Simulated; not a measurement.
# Run report: Ne²⁺, atomic calculation

The Ne²⁺ ion in the configuration [He] 2s2 2p4 (2p1/2: 2, 2p3/2: 2). Computed at this level: Dirac Kohn-Sham, HCTH/407, spin-unpolarised, spherical densities, finite nucleus (the in-house radial solver).

**Input file**
```
Z 10
configuration [He] 2s2 2p4
relativity Dirac
functional hcth_407
spin unpolarised
j_filling energy
nucleus finite rms 3.0055 fm
c 137.035999084
```

Energies in input and log are in hartree, lengths in bohr (the nuclear radius in fm).

Hardware: 1 CPU thread, shared host.

The run was one of a batch that the task file lists, launched with:
```bash
python <driver script> task.json out
```

**Output**
```
1s1/2   1   2.0000         -32.37827421
2s1/2   1   2.0000          -2.89827023
2p1/2   1   2.0000          -2.03970812
2p3/2   1   2.0000          -2.03472984
Etot -126.65236974563152
Ekin 126.60153744727813
Encl -293.3563673622894
Eh 51.29552752336241
Exc -11.193067353982663
err 5.086975195932847e-10
it 21
```

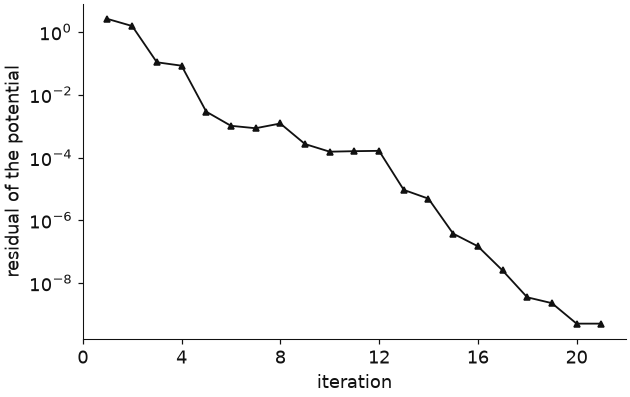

*Convergence: residual of the potential against the iteration.*

The residual falls almost steadily, with no more than small rises or pauses. It goes from 2.6 to 5.1×10⁻¹⁰ in 21 steps.

**Orbitals**

```
orbital  occupation  energy (eV)  ⟨r⟩ (bohr)  outer maximum (bohr)
     1s           2     −881.058      0.1579                 0.103
     2s           2      −78.866      0.8262                 0.659
  2p1/2           2      −55.503      0.8074                 0.582
  2p3/2           2      −55.368      0.8090                 0.583
```

**Slater integrals of the outer shells (hartree)**

```csv
integral,value
"F0(2p3/2,2p3/2)",1.1384
"F2(2p3/2,2p3/2)",0.5205
"F0(2p3/2,2p1/2)",1.1396
"F2(2p3/2,2p1/2)",0.5209
"G0(2p3/2,2p1/2)",1.1389
"G2(2p3/2,2p1/2)",0.5207
"F0(2p3/2,2s1/2)",1.1127
"G1(2p3/2,2s1/2)",0.6731
"F0(2p3/2,1s1/2)",1.6141
"G1(2p3/2,1s1/2)",0.1972
"F0(2p1/2,2p1/2)",1.1407
"F2(2p1/2,2p1/2)",0.5213
"F0(2p1/2,2s1/2)",1.1137
"G1(2p1/2,2s1/2)",0.6732
"F0(2p1/2,1s1/2)",1.6178
"G1(2p1/2,1s1/2)",0.1980
"F0(2s1/2,2s1/2)",1.0987
"F0(2s1/2,1s1/2)",1.5542
"G0(2s1/2,1s1/2)",0.1207
"F0(1s1/2,1s1/2)",5.9658
```

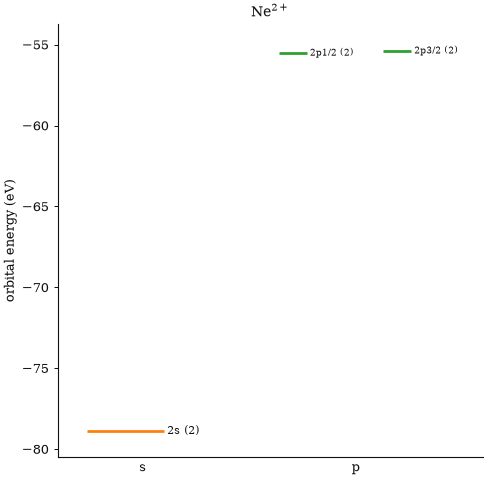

*The outer levels are drawn by angular momentum (occupations in brackets, the lower j at the left of each column).*

The highest occupied level is 2p3/2 at −55.4 eV. From the top down the occupied levels run 2p3/2 (−55.4 eV), 2p1/2 (−55.5 eV), 2s (−78.9 eV). Spin-orbit splittings: 2p 0.135 eV. The measured ionisation energy (NIST) is 63.4 eV; minus the highest level, 55.4 eV, lies 13 % below it, as is usual for a semilocal functional, whose potential decays too fast.

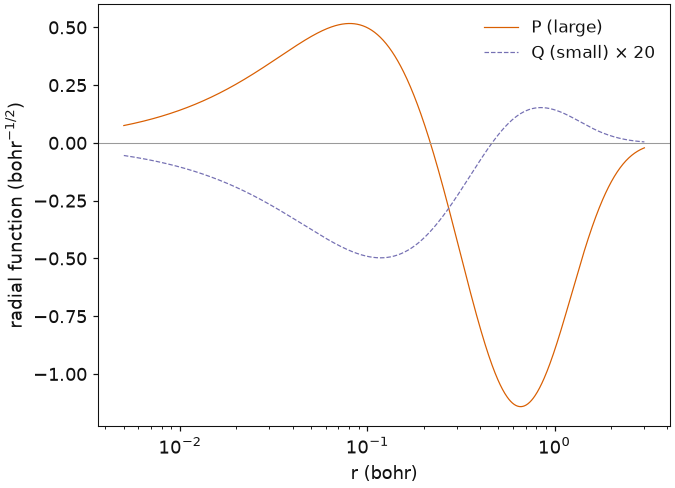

*The large and small radial components of the 2s1/2 spinor.*

The spinor has κ = −1: the large component has l = 0 and 1 radial node (r = 0.217 bohr), the small one has l = 1. The small component carries 0.016 % of the norm; ⟨r⟩ = 0.826 bohr and the eigenvalue is −78.9 eV.

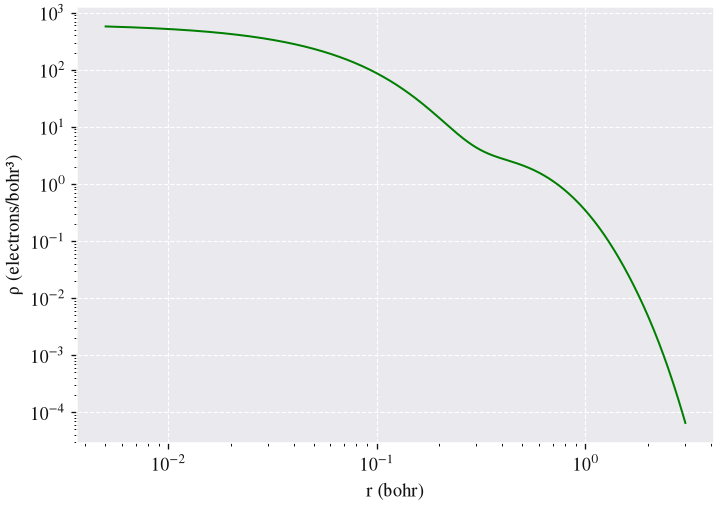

*The electron density ρ(r) on a logarithmic scale.*

The density falls from 570 electrons/bohr³ at the inner end (r = 0.0050 bohr) to 0.001 at r = 2.37 bohr, a common measure of the size of an atom or ion. The steps in the slope mark the shells; the radial density has its minima at 0.31 bohr.

**Results in brief**

| quantity | value |
| --- | --- |
| outcome | converged |
| total energy | −126.652370 hartree |
| kinetic energy | 126.601537 hartree |
| electron–nucleus energy | −293.356367 hartree |
| Hartree energy | 51.295528 hartree |
| exchange–correlation energy | −11.193067 hartree |
| radius at density 0.001 e/bohr³ | 2.37 bohr |
| SCF iterations | 21 |

The run behind this took 0.06 s of wall time on one thread (processor not recorded).
